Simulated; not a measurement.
# Hf₂Ge: crystal structure

Hf₂Ge, tetragonal, space group I4/mcm (No. 140), a = 6.597 Å and c = 5.293 Å. Cell and atoms were relaxed with r²SCAN.

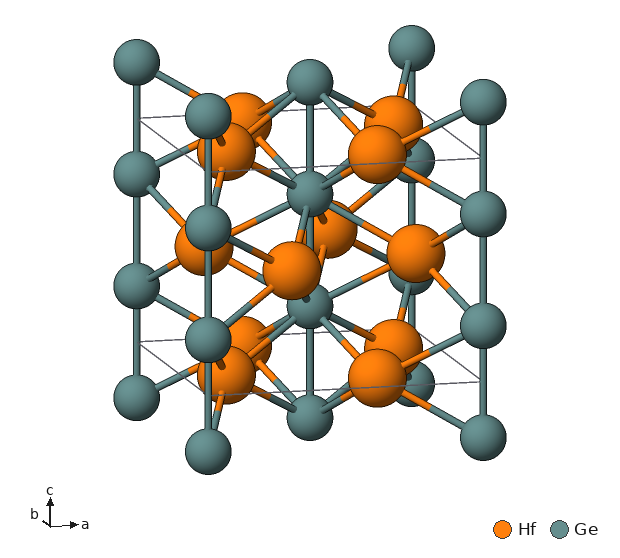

Atoms beyond the cell are drawn where they complete the neighbours of those inside.

## Exercises

1. How many Ge atoms surround each Hf, and how far away?
2. And seen from Ge: to which atoms is it bound?

## Answers

1. Four Ge, 2.82 Å away.
2. To two Ge and eight Hf.

The run says nothing on whether this crystal structure is the stable one.

The run (cell relaxation, r2SCAN, Hf2Ge, 6 atoms, k-mesh 9×9×9, cutoff 500 eV) took 71 s on 4 threads of Intel Xeon Platinum 8488C (Sapphire Rapids), shared host.
